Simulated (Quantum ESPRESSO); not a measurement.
## H (Cmce): converging a phonon run

Wanted: convergence of the phonon frequencies of H (Cmce).

Method: DFT LDA, scalar-relativistic, plane waves, PseudoDojo norm-conserving pseudopotentials, in Quantum ESPRESSO 7.5.

## 1. Starting point

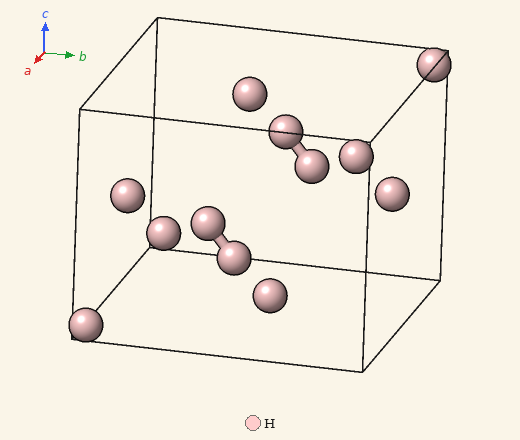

The cell as given, slightly off an axis (hydrogen pink). This picture shows the conventional cell, with its axes. Bonds to atoms that aren't drawn are left out. Some periodic images of atoms are drawn too.

## 2. A probe with smearing

Before anything dear is run, a loose run with smearing shows whether this is a metal and how far the cell is from rest.

File probe.in:

```
 &control
    calculation='scf',
    prefix='x',
    outdir='./tmp',
    pseudo_dir='./pseudo',
    tprnfor=.true.,
    tstress=.true.,
    verbosity='high',
 /
 &system
    ibrav=0,
    nat=4,
    ntyp=1,
    ecutwfc=62.0,
    occupations='smearing',
    smearing='gaussian',
    degauss=0.01,
 /
 &electrons
    conv_thr=1.0d-07,
    mixing_beta=0.7,
    electron_maxstep=100,
 /
ATOMIC_SPECIES
 H       1.0080  H.upf
CELL_PARAMETERS angstrom
     2.623481380   -2.566904820    0.000000000
     2.623481380    2.566904820    0.000000000
     0.000000000    0.000000000    4.141818000
ATOMIC_POSITIONS crystal
 H      0.953295630   0.046704370   0.068508890
 H      0.453295630   0.546704370   0.431491110
 H      0.546704370   0.453295630   0.568508890
 H      0.046704370   0.953295630   0.931491110
K_POINTS automatic
 6 6 4 0 0 0
```

Started as:

```
> OMP_NUM_THREADS=1 mpirun -n 4 pw.x -nk 4 -in probe.in > probe.out
```

The log of the run:

```text
[banners, grids, parts of the stress and lines that vanish by symmetry left out]
Program PWSCF v.7.5
     Message from routine setup:
     using ibrav=0 with symmetry is DISCOURAGED, use correct ibrav instead
[...]
kinetic-energy cutoff     =      62.0000  Ry
     charge density cutoff     =     248.0000  Ry
     scf convergence threshold =      1.0E-07
[...]
Exchange-correlation= SLA  PW   NOGX NOGC
                           (   1   4   0   0   0   0   0)
[...]
8 Sym. Ops., with inversion, found ( 4 have fractional translation)
[...]
(     0          1          0      )
                  (     0          0          1      )
[...]
( -0.0000000  1.0000000  0.0000000 )
                  (  0.0000000  0.0000000  1.0000000 )
[...]
(     0         -1          0      )       ( -0.5000000 )
[...]
(     0          0          1      )
[...]
(  0.0000000  1.0000000  0.0000000 )
                  (  0.0000000  0.0000000  1.0000000 )
[...]
number of k points=    39  Gaussian smearing, width (Ry)=  0.0100
[...]
End of self-consistent calculation
[...]
the Fermi energy is    -1.5830 ev
!    total energy              =      -4.55790718 Ry
[...]
convergence has been achieved in   5 iterations
[...]
atom    1 type  1   force =    -0.00000000    0.02197235    0.02599413
     atom    2 type  1   force =    -0.00000000    0.02197235   -0.02599413
     atom    3 type  1   force =     0.00000000   -0.02197235    0.02599413
     atom    4 type  1   force =     0.00000000   -0.02197235   -0.02599413
[...]
Total force =     0.068073     Total SCF correction =     0.000002
[...]
total   stress  (Ry/bohr**3)                   (kbar)     P=        5.39
[...]
XML data file, charge density, pseudopotentials, collected wavefunctions

   JOB DONE.
```

The job ended after 3.8 s (4 MPI ranks of Arm Neoverse N1, shared host).

Numbers from this step:

```yaml
volume_per_atom: 13.95 Å³
pressure: 0.5393 GPa
gap_on_the_k_mesh: 8.700 eV
```

A gap of 8.7 eV opens on this mesh, so the crystal is taken as an insulator; the start stands at 0.54 GPa.

## 3. Relaxing the cell and atoms

The harmonic expansion starts where the forces on the atoms vanish, and stress shifts the frequencies, so cell and atoms are relaxed with tight thresholds.

File relax.in:

```
 &control
    calculation='vc-relax',
    prefix='x',
    outdir='./tmp',
    pseudo_dir='./pseudo',
    tprnfor=.true.,
    tstress=.true.,
    forc_conv_thr=2.0d-05,
    etot_conv_thr=1.0d-07,
    nstep=40,
 /
 &system
    ibrav=0,
    nat=4,
    ntyp=1,
    ecutwfc=62.0,
    occupations='fixed',
    nbnd=4,
 /
 &electrons
    conv_thr=1.0d-11,
    mixing_beta=0.7,
    electron_maxstep=100,
 /
 &ions
 /
 &cell
    press_conv_thr=0.1,
 /
ATOMIC_SPECIES
 H       1.0080  H.upf
CELL_PARAMETERS angstrom
     2.623481380   -2.566904820    0.000000000
     2.623481380    2.566904820    0.000000000
     0.000000000    0.000000000    4.141818000
ATOMIC_POSITIONS crystal
 H      0.953295630   0.046704370   0.068508890
 H      0.453295630   0.546704370   0.431491110
 H      0.546704370   0.453295630   0.568508890
 H      0.046704370   0.953295630   0.931491110
K_POINTS automatic
 6 6 6 0 0 0
```

Started as:

```
> OMP_NUM_THREADS=1 mpirun -n 4 pw.x -nk 4 -in relax.in > relax.out
```

The log of the run:

```text
[banners, grids, parts of the stress and lines that vanish by symmetry left out]
[banner, memory and clock lines left out]
Program PWSCF v.7.5

[...]
kinetic-energy cutoff     =      62.0000  Ry
     charge density cutoff     =     248.0000  Ry
     scf convergence threshold =      1.0E-11
[...]
energy convergence thresh.=      1.0E-07
     force convergence thresh. =      2.0E-05
     press convergence thresh. =      1.0E-01
     Exchange-correlation= SLA  PW   NOGX NOGC
                           (   1   4   0   0   0   0   0)
[...]
8 Sym. Ops., with inversion, found ( 4 have fractional translation)
[...]
number of k points=    52
[...]
End of self-consistent calculation
[...]
highest occupied, lowest unoccupied level (ev):    -8.2840    0.4164
!    total energy              =      -4.55790644 Ry
[...]
convergence has been achieved in   7 iterations
[...]
atom    1 type  1   force =     0.00000000    0.02197770    0.02600055
     atom    2 type  1   force =    -0.00000000    0.02197770   -0.02600055
     atom    3 type  1   force =     0.00000000   -0.02197770    0.02600055
     atom    4 type  1   force =     0.00000000   -0.02197770   -0.02600055
     Total force =     0.068090     Total SCF correction =     0.000001
[...]
total   stress  (Ry/bohr**3)                   (kbar)     P=        5.39
[...]
number of bfgs steps    =   0
[...]
CELL_PARAMETERS (angstrom)
[...]
ATOMIC_POSITIONS (crystal)
H                0.9510302371        0.0489697629        0.0718308363
H                0.4510302371        0.5489697629        0.4281691637
H                0.5489697629        0.4510302371        0.5718308363
H                0.0489697629        0.9510302371        0.9281691637
[...]
New effective cutoffs (rho, wfc):  248.20   62.13
[...]
End of self-consistent calculation
[...]
highest occupied, lowest unoccupied level (ev):    -8.0503    0.2841
!    total energy              =      -4.55915315 Ry
[...]
convergence has been achieved in   6 iterations
[...]
atom    1 type  1   force =     0.00000000   -0.00897567   -0.01064908
     atom    2 type  1   force =     0.00000000   -0.00897567    0.01064908
     atom    3 type  1   force =    -0.00000000    0.00897567   -0.01064908
     atom    4 type  1   force =     0.00000000    0.00897567    0.01064908
     Total force =     0.027854     Total SCF correction =     0.000000
[...]
atom    1 type  1   force =     0.00000000   -0.00065942   -0.00094208
     atom    2 type  1   force =     0.00000000   -0.00065942    0.00094208
[...]
Total force =     0.002300     Total SCF correction =     0.000000
[...]
total   stress  (Ry/bohr**3)                   (kbar)     P=       -0.99
[...]
number of bfgs steps    =  35
[...]
highest occupied, lowest unoccupied level (ev):    -6.2471    1.1544
!    total energy              =      -4.56781853 Ry
[...]
convergence has been achieved in   4 iterations
[...]
Total force =     0.002256     Total SCF correction =     0.000000
[...]
total   stress  (Ry/bohr**3)                   (kbar)     P=       -0.96
[...]
number of bfgs steps    =  36
[...]
highest occupied, lowest unoccupied level (ev):    -6.2936    1.1696
!    total energy              =      -4.56783059 Ry
[...]
convergence has been achieved in   4 iterations
[...]
Total force =     0.000615     Total SCF correction =     0.000000
[...]
total   stress  (Ry/bohr**3)                   (kbar)     P=        0.17
[...]
number of bfgs steps    =  37
[...]
End of self-consistent calculation
[...]
highest occupied, lowest unoccupied level (ev):    -6.2934    1.1717
!    total energy              =      -4.56783112 Ry
[...]
convergence has been achieved in   5 iterations
[...]
Total force =     0.000533     Total SCF correction =     0.000000
[...]
total   stress  (Ry/bohr**3)                   (kbar)     P=       -0.15
[...]
number of bfgs steps    =  38
[...]
CELL_PARAMETERS (angstrom)
[...]
ATOMIC_POSITIONS (crystal)
[...]
New effective cutoffs (rho, wfc):  433.49  108.37
[...]
End of self-consistent calculation
[...]
highest occupied, lowest unoccupied level (ev):    -6.2973    1.1712
!    total energy              =      -4.56783139 Ry
[...]
convergence has been achieved in   5 iterations
[...]
atom    3 type  1   force =     0.00000000   -0.00002003   -0.00000200
     atom    4 type  1   force =     0.00000000   -0.00002003    0.00000200
     Total force =     0.000040     Total SCF correction =     0.000000
[...]
total   stress  (Ry/bohr**3)                   (kbar)     P=        0.01
[...]
number of bfgs steps    =  39
[...]
End of BFGS Geometry Optimization
[...]
CELL_PARAMETERS (angstrom)
[...]
ATOMIC_POSITIONS (crystal)
[...]
H                0.5706164136        0.4293835864        0.5695647476
H                0.0706164136        0.9293835864        0.9304352524
[...]
New effective cutoffs (rho, wfc):  433.28  108.32

     XML data file, charge density, pseudopotentials, collected wavefunctions
```

Wall time 90 s (4 MPI ranks).

The run stopped without converging: the relaxation ran out of steps.

## 4. Outcome

```yaml
last_step: not converged: the relaxation ran out of steps
```

**Reading.** The chain ended before any phonons were found, so nothing is said of the vibrations.

[Host names and launcher messages were left out of these logs when they were recorded.]

[Logs are printed without paths, hosts, clocks, repeated set-up lines and the standing remarks that a program may print on its own settings, such as how far it seeks lower states.]

[Hosts, paths, dates, database ids (printed as entryN), source tags and the programs' standing remarks are cut or masked in the printed files.]
